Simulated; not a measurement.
# V_Al-V_O (+1) in a 80-atom cell of Al2O3 (R-3c), part 2 of 2

One charge state (+1) of a complex in Al2O3 (R-3c), run in a cell of 80 host atoms with 1 Al and 1 O taken out.

Plane-wave PAW DFT, PBEsol and LDA; relaxation and single points of a defect supercell at fixed charge in a uniform background.

So far: Set-up; Relaxation, PBEsol.

### 2. Relaxation, PBEsol (continued)

Level of this step: plane-wave PAW DFT, PBEsol; relaxation of all atoms of a defect supercell at fixed charge in a uniform background.

Step by step:

```tsv
step	energy less that of the first step (eV)	largest force component (eV/Å)
1	0.0000	3.0789
2	-2.8308	1.7888
3	-4.2926	0.4142
4	-4.3468	0.4124
5	-4.4020	0.0648
6	-4.4038	0.0247
7	-4.4041	0.0184
```

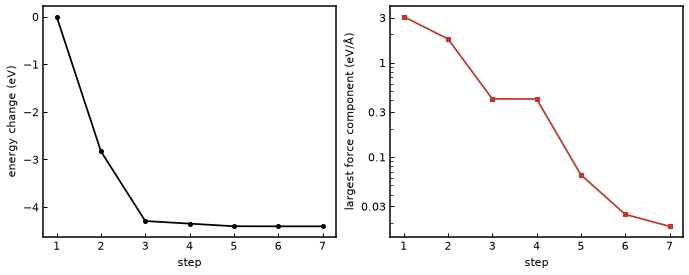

Energy and largest force along the relaxation.

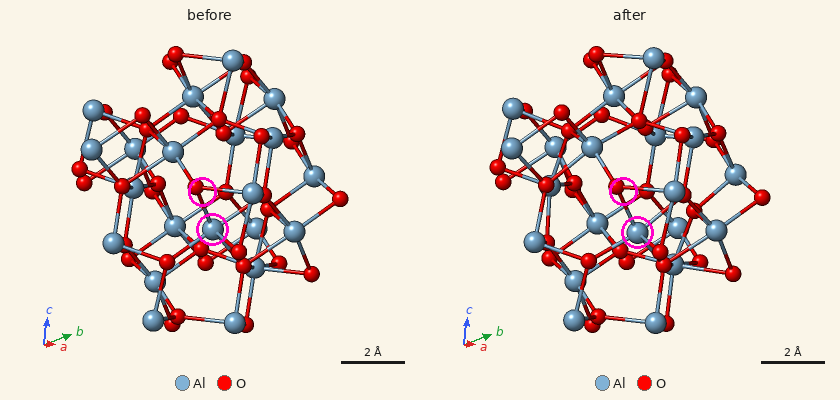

Before and after: the atoms that start within 5 Å of the centre. Al40, which moves most, is ringed if it is among them. A ring with no atom in it marks the empty centre.

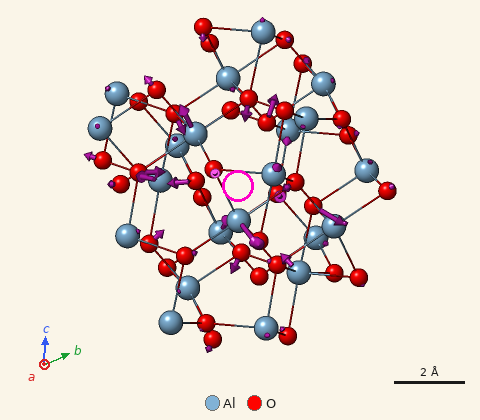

Displacements in the relaxation from the typed sites near the centre, exaggerated, the mean shift taken out; the longest in the cell stands for 0.26 Å. A ring marks the centre wherever it is empty.

The atoms that moved most (Å, from the sites as typed, ahead of the random displacement, the mean shift of all atoms taken out):

```tsv
atom	dx	dy	dz	length
Al40	0.082	0.204	0.137	0.259
Al51	-0.005	-0.112	-0.142	0.181
O25	-0.080	0.154	0.022	0.174
Al52	0.062	-0.113	0.107	0.168
O19	-0.119	-0.106	0.016	0.160
Al1	0.023	-0.002	0.150	0.152
O24	-0.092	-0.016	-0.116	0.149
O17	0.070	-0.071	-0.098	0.140
```

The largest force component ends at 0.0184 eV/Å, within the tolerance of 0.02 eV/Å. The energy fell by 4.40 eV, counted from the randomly displaced start.

The atoms nearest to the centre after the run:

```tsv
atom	distance (Å)
O17	2.253
O46	2.281
Al51	2.362
O19	2.400
O25	2.402
O15	2.657
Al40	2.700
Al52	2.848
O55	2.858
O48	2.895
O63	2.908
```

### 3. Single point on the relaxed structure

This run also reports how far each state near the gap is spread, and the spin density at the nuclei.

Contents of qp1_M2.point/input.yaml:

```yaml
crystal:
  checkpoint: "../qp1_M2.relax.run"
  host: checkpoint
total_charge: 1
basis:
  ecutwfc: 420
  xc_grid: 2
hamiltonian:
  xc: pbesol
kpoints:
  mp_grid: { grid: [1, 1, 1], shift: [0.25, 0.25, 0.25] }
magnetization:
  spin_polarized: true
  initial_magnetization: 2
  spin_locking: { lock_magnetization: hard }
scf:
  occupations: { method: fixed }
  max_iter: 60
output:
  forces: true
  eigenvalues: true
  charged_corrections:
    epsilon: [3.3, 3.3, 3.26]
    static_epsilon: [9.72, 9.72, 11.81]
    defect_position: [0.525524, 0.35206, 0.448988]
  eigenstates: { localisation: true }
  populations: true
  efg: {}
checkpoint:
  read: "../qp1_M2.relax.run"
  write: "../qp1_M2.point.run"
  compress: false
  write_wavefunctions: false
  write_every: 100000
```

Launch:

```bash
$ dft run input.yaml --threads 4 --pin off --max-ram 6594MiB --backend cpu --events-out ev --progress --plain --runs-dir out
```

Numbers of over 12 decimals in the logs are rounded to 6 here.

What it wrote:

```text
[...]
crystal.checkpoint: the structure is that of <dir>, a `relax` run, at its step 7: its result, under pbesol at a charge of 1 e; 78 atoms read, 0 with a starting moment; crystal.structure_sha256 for this input is
[...]
Crystal: 78 atoms, lattice volume = 684.980 Å³
Basis set: ecut = 420 eV, 13367 PW (Γ), exchange–correlation on 144×144×144 points (8 copies of the dense FFT grid, shifted against one another)
Bands: 266, of which v1, the nominal top of the filled ones, is band 187 counted from 1 (186 counted from 0)
Symmetry: 1 space group operations
[...]
k-points: 1
[...]
Stability of the state it starts from, as read at its close in the collinear treatment: not read negative (Ritz values of 1 − χ₀K, real part plus size of imaginary part, from 1.0 to 1.1, by its mixing steps under no symmetry); [...]
Starting moments: Σ|m| = 2 μB on 78 of 78 sites; this step starts from the density that it was given
[...]
SCF iter   1: F=—  HF=-42742.804553 eV  |F-HF|=—  |Δ(HF+E_count)|=         —  Δρ=6.06e-7 (↑6.06e-8 ↓6.06e-7)  dr2=3.08e-9  dr2_m=5.66e-10  M=2.000 μB ∫|m|=2.151 μB  β_m=0.30  ethr=2.59e-12  ⟨swp⟩=3.0  Hψ=1248  notcnv=0
[...]
SCF iter   3: F=-42742.804553 eV  HF=-42742.804553 eV  |F-HF|=2.76e-10  |Δ(HF+E_count)|=   3.54e-9  Δρ=2.47e-7 (↑5.29e-8 ↓2.47e-7)  dr2=5.20e-10  dr2_m=9.27e-11  M=2.000 μB ∫|m|=2.151 μB  ethr=1.00e-12  ⟨swp⟩=1.0  Hψ=1108  notcnv=0
SCF 1 converged in 3 iterations: F = -42742.804553 eV  dr2 = 5.20e-10
[...]
SCF converged after 3 iterations
[...]
Magnetization: 2.0000 μB (188.0000 up, 186.0000 down)
Absolute magnetization: 2.1526 μB (∫|ρ↑−ρ↓|, with the PAW one-centre terms)
[...]
Per-site moments (μB) at R_I (Å): [(-0.0014546, 0.770255), (-0.000117673, 0.761767), (-1.7116200921649994e-5, 0.758325), [... 75 left out ...]
Free energy (F): -42742.804553 eV
[...]
Internal energy: -42742.804553 eV  (E = F + TS)
E sigma→0 (E₀):  -42742.804553 eV
Fermi energy:    7.453511 (↑ 7.234840, ↓ 7.453511) eV
[...]
--- Forces (eV/Å), atoms counted from 1 ---
  atom   1  Al    -0.00591210    -0.00173687     0.00379231
  atom   2  Al    -0.00064150    -0.00228542    -0.00200620
  [... 12 atoms left out ...]
  atom  15  O     -0.00320550     0.00229784     0.00265068
  [... 1 atom left out ...]
  atom  17  O     -0.00263315    -0.00156373    -0.00247712
  [... 1 atom left out ...]
  atom  19  O     -0.00691105    -0.00497589     0.00079780
  [... 5 atoms left out ...]
  atom  25  O     -0.00036712     0.00466554     0.00008029
  [... 14 atoms left out ...]
  atom  40  Al    -0.00101658     0.00046253    -0.00202434
  [... 5 atoms left out ...]
  atom  46  O      0.00694800     0.00058813     0.00204482
  [... 1 atom left out ...]
  atom  48  O     -0.00054380     0.00231050     0.00000295
  [... 2 atoms left out ...]
  atom  51  Al     0.00555127    -0.00087437    -0.00028767
  atom  52  Al     0.00212040     0.00003737     0.00061731
  [... 2 atoms left out ...]
  atom  55  O     -0.00238438     0.00061826    -0.00317086
  [... 23 atoms left out ...]
  max |Σ_I F_I| component: 3.50e-6 eV/Å
--- PAW observables at the nuclei: V_zz in 10²¹ V/m², potentials from the cell's mean, atoms counted from 1 ---
  [... 28 lines on atoms farther from the defect left out ...]
  atom  15  O  V_zz =    -4.244029   η = 0.4229   by run symmetry: allowed
            electrostatic potential = -624.025450 V   contact ρ = 2141.224779 e/Å³   contact ρ_s (e/Å³): all electrons -0.010819, valence -0.008571
  [... 2 lines on atoms farther from the defect left out ...]
  atom  17  O  V_zz =    -3.737668   η = 0.6282   by run symmetry: allowed
[...]
atom  19  O  V_zz =    +6.654817   η = 0.5214   by run symmetry: allowed
[...]
atom  25  O  V_zz =    +7.703000   η = 0.5425   by run symmetry: allowed
[...]
atom  40  Al V_zz =    +3.280834   η = 0.1852   by run symmetry: allowed
[...]
atom  46  O  V_zz =    -1.736073   η = 0.6241   by run symmetry: allowed
[...]
atom  48  O  V_zz =    -3.110153   η = 0.7477   by run symmetry: allowed
[...]
atom  51  Al V_zz =    +2.488560   η = 0.4165   by run symmetry: allowed
[...]
atom  52  Al V_zz =    +1.919831   η = 0.6062   by run symmetry: allowed
[...]
atom  55  O  V_zz =    -3.102894   η = 0.8102   by run symmetry: allowed
[...]
F Makov-Payne    = n/a  (the rows are of the electrons' constant alone; dft place-levels tells what screens the charge)
[...]
--- Band table (eV) ---
[...]
--- Löwdin populations: 78 sites ---
  site symbol       q [e]    m [muB]
     0     Al      1.7270    -0.0099
     1     Al      1.7269    -0.0012
  [... 12 atoms left out ...]
    14      O      6.7609     0.0015
  [... 1 atom left out ...]
    16      O      6.7486     0.1340
  [... 1 atom left out ...]
    18      O      6.6318     0.4001
  [... 5 atoms left out ...]
    24      O      6.6263     0.4121
  [... 14 atoms left out ...]
    39     Al      1.6842    -0.0007
  [... 5 atoms left out ...]
    45      O      6.7382     0.1742
  [... 1 atom left out ...]
    47      O      6.7721     0.0035
  [... 2 atoms left out ...]
    50     Al      1.6775    -0.0038
    51     Al      1.6959    -0.0006
  [... 2 atoms left out ...]
    54      O      6.7716     0.0111
  [... 23 atoms left out ...]
  spilling = 0.008023 (of n_electrons = 374.000000)
```

Run time: 25 s. Hardware: 4 threads of Arm Neoverse V2, shared host; peak memory 2 GiB.

States next to the filling edge at the first k-point, on the run's own zero (eigenstates.tsv). The participation number counts the atoms that a state is spread over, of 78; bands count from 0.

```tsv
spin	band	energy (eV)	occupation	participation	largest share on	share
down	180	6.926	1.00	30.7	O65	0.07
down	181	7.014	1.00	34.0	O5	0.07
down	182	7.054	1.00	26.0	O9	0.13
down	183	7.144	1.00	16.9	O25	0.14
down	184	7.404	1.00	8.3	O17	0.30
down	185	7.454	1.00	8.2	O46	0.26
down	186	7.479	0.00	8.8	O24	0.28
down	187	7.687	0.00	6.1	O25	0.29
down	188	11.665	0.00	10.3	Al40	0.23
down	189	13.824	0.00	71.8	Al40	0.03
down	190	14.955	0.00	37.4	Al51	0.09
up	182	6.912	1.00	29.6	O65	0.07
up	183	6.967	1.00	24.4	O9	0.11
up	184	7.035	1.00	38.5	O5	0.06
up	185	7.064	1.00	28.0	O9	0.11
up	186	7.166	1.00	10.5	O46	0.20
up	187	7.235	1.00	7.5	O17	0.29
up	188	11.656	0.00	10.4	Al40	0.23
up	189	13.805	0.00	71.9	Al40	0.03
up	190	14.937	0.00	39.2	Al51	0.09
up	191	15.202	0.00	17.9	Al40	0.16
up	192	15.763	0.00	26.8	Al52	0.12
```

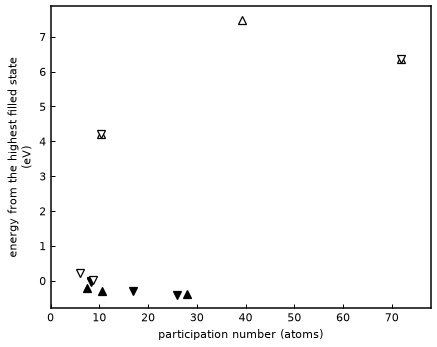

States next to the filling edge at the first k-point: energy against spread. Filled marks are occupied, open marks empty; triangles up and down are the spins.

Under PBEsol at one point at (¼, ¼, ¼), the highest filled state is spin down, spread over 8 of 78 atoms, and the lowest empty one, 0.03 eV above it, is spin down, spread over 9 of 78 atoms.

Löwdin populations of the atoms near the centre, and their excess over far atoms of the same element, which can also hold differences between inequivalent host sites (the log counts sites from 0):

```tsv
atom	distance from the centre (Å)	electrons	excess
O17	2.25	6.749	-0.022
O46	2.28	6.738	-0.032
Al51	2.36	1.677	-0.047
O19	2.40	6.632	-0.138
O25	2.40	6.626	-0.144
O15	2.66	6.761	-0.009
Al40	2.70	1.684	-0.040
Al52	2.85	1.696	-0.029
```

The largest moments in the atoms' spheres: O25 0.33, O19 0.32, O24 0.26, O46 0.14, O17 0.10, O77 0.10 μB.

Isotropic hyperfine couplings from the contact spin densities (Fermi contact term with core polarisation, no dipolar part), the largest:

```tsv
atom	isotope	distance from the centre (Å)	contact spin density (e/Å³)	A (MHz)
O19	17O	2.40	0.259	-11.6
O25	17O	2.40	0.230	-10.3
Al32	27Al	3.54	-0.111	-9.6
Al61	27Al	2.97	-0.0968	-8.4
Al62	27Al	3.43	-0.0836	-7.2
Al1	27Al	3.04	-0.0829	-7.2
Al20	27Al	3.75	-0.0774	-6.7
Al23	27Al	4.40	-0.0773	-6.7
Al33	27Al	3.90	-0.0764	-6.6
O24	17O	3.03	0.130	-5.9
```

### 4. Single point, LDA

LDA on the same structure is run to see how far the result rests on the functional, though not on the errors that semilocal functionals share.

Contents of qp1_M2.lda/input.yaml:

```yaml
crystal:
  checkpoint: "../qp1_M2.relax.run"
  host: checkpoint
total_charge: 1
basis:
  ecutwfc: 420
  xc_grid: 2
hamiltonian:
  xc: lda
kpoints:
  mp_grid: { grid: [1, 1, 1], shift: [0.25, 0.25, 0.25] }
magnetization:
  spin_polarized: true
  initial_magnetization: 2
  spin_locking: { lock_magnetization: hard }
scf:
  occupations: { method: fermi_dirac, width: 0.01 }
  max_iter: 60
output:
  forces: true
  eigenvalues: true
  charged_corrections:
    epsilon: [3.3, 3.3, 3.26]
    static_epsilon: [9.72, 9.72, 11.81]
    defect_position: [0.525524, 0.35206, 0.448988]
checkpoint:
  write: "../qp1_M2.lda.run"
  compress: false
  write_wavefunctions: false
  write_every: 100000
```

What it wrote:

```text
[...]
Crystal: 78 atoms, lattice volume = 684.980 Å³
Basis set: ecut = 420 eV, 13367 PW (Γ), exchange–correlation on 144×144×144 points (8 copies of the dense FFT grid, shifted against one another)
Bands: 266, of which v1, the nominal top of the filled ones, is band 187 counted from 1 (186 counted from 0)
Symmetry: 1 space group operations
[...]
k-points: 1
[...]
Starting moments: Σ|m| = 2 μB on 3 of 78 sites
[...]
SCF iter   1: F=—  HF=-42158.978117 eV  |F-HF|=—  |Δ(HF+E_count)|=         —  Δρ=6.22e-2 (↑6.05e-2 ↓6.22e-2)  dr2=9.88e1  dr2_m=5.98e-1  M=2.000 μB ∫|m|=2.102 μB  β_m=0.30  ethr=3.10e-3  ⟨swp⟩=6.0  Hψ=2259  notcnv=0  defer=135
[...]
--- Forces (eV/Å), atoms counted from 1 ---
  atom   1  Al    -0.05456933    -0.02773624     0.05849696
  atom   2  Al    -0.00154659     0.00594820     0.00506452
  [... 12 atoms left out ...]
  atom  15  O      0.02759995     0.01842031     0.01134438
  [... 1 atom left out ...]
  atom  17  O      0.03667159    -0.05455967    -0.12865984
  [... 1 atom left out ...]
  atom  19  O     -0.18015062    -0.16366141     0.11322702
  [... 5 atoms left out ...]
  atom  25  O     -0.02601806     0.20826917     0.10020868
  [... 14 atoms left out ...]
  atom  40  Al     0.04954451     0.12711997     0.08804935
  [... 5 atoms left out ...]
  atom  46  O      0.05351202     0.06030900    -0.12224011
  [... 1 atom left out ...]
  atom  48  O      0.01542162     0.01648177     0.02325638
  [... 2 atoms left out ...]
  atom  51  Al     0.03345444    -0.08663987    -0.04180472
  atom  52  Al     0.04182899    -0.05852147     0.03486583
  [... 2 atoms left out ...]
  atom  55  O      0.02912259    -0.04426642     0.01495268
  [... 23 atoms left out ...]
  max |Σ_I F_I| component: 1.89e-5 eV/Å
[...]
--- Band table (eV) ---
[...]
[key lines of the parts left out:]
SCF converged after 28 iterations
Magnetization: 2.0000 μB (188.0000 up, 186.0000 down)
Free energy (F): -42126.933593 eV
Fermi energy:    7.190133 (↑ 9.174395, ↓ 7.190133) eV
```

Run time: 42 s. Hardware: 4 threads; peak memory 2 GiB; 2.8 min of CPU time.

Under LDA at one point at (¼, ¼, ¼) the largest force component on this structure is 0.21 eV/Å, so it isn't at rest in these settings. Filled and empty levels lie 0.03 eV apart, against 0.03 eV under PBEsol at the same k-points.

The largest moments in the atoms' spheres: O25 0.32, O19 0.31, O24 0.25, O46 0.14, O17 0.11, O77 0.09 μB.

From the caveats of place-levels on the PBEsol run of this state at one point at (¼, ¼, ¼), each cut to its opening words:

- charge +1 (2 μB): how wide its charge is, is not read beside other atoms or cores, and a band state would take no correction
- charge +1 (2 μB): its displacements don't fall off away from the defect: farther atoms stand 0.029 Å off the host's places

### 5. What came out

```
charge                                                                 : +1
total moment                                                           : 2.00 μB, locked in the input
energy gained in the first finished relaxation of this state as set up : 4.40 eV, from the randomly displaced start
largest displacement from the ideal sites (PBEsol)                     : 0.26 Å
atoms nearest to the centre (PBEsol)                                   : O 2.25, O 2.28, Al 2.36, O 2.40, O 2.40, O 2.66, Al 2.70 Å
correction by place-levels, image charge and alignment (PBEsol)        : -0.26 eV
highest filled state at the first k-point                              : spin down, spread over 8 of 78 atoms
lowest empty state at the first k-point                                : 0.03 eV above it, spin down, spread over 9 of 78 atoms
largest moment in an atom's sphere                                     : 0.33 μB on O25; 1 other comes within a tenth of that
largest contact hyperfine coupling                                     : -11.6 MHz (17O, O19)
largest moment in an atom's sphere                                     : 0.32 μB on O25; 1 other comes within a tenth of that
```

What this shows: At charge +1 the cell relaxes by 4.40 eV from its start (a figure that depends in part on that start) in its first finished relaxation; after the last one (PBEsol) atoms stand up to 0.26 Å from the ideal sites; at the first k-point the highest filled state is spread over 8 of 78 atoms and the lowest empty one lies 0.03 eV above it. place-levels (PBEsol) holds charge +1 at 2 μB (lowest) and 0 μB (0.15 eV over the lowest), and puts (+1/0) at 0.26 eV above the valence top, with a gap of 6.03 eV. The energy fell by 4.404 eV from the randomly displaced start; against the sites as typed, Al40 ends farthest off, by 0.26 Å, once the mean shift is taken out. Limits: one k-point off the zone centre stands for the whole zone; PBEsol makes the gap too small and tends to spread out bound carriers.

[Logs are printed without paths, hosts, clocks, repeated set-up lines and the standing remarks that a program may print on its own settings, such as how far it seeks lower states.]

[Hosts, paths, dates, database ids (printed as entryN), source tags and the programs' standing remarks are cut or masked in the printed files.]

[A defect's name tells the site on which it was built; relaxed atoms can leave that site.]

[For some hosts the program warned that the k-mesh of the response run may be too coarse for force constants and the static dielectric constant; such warnings are not shown here.]
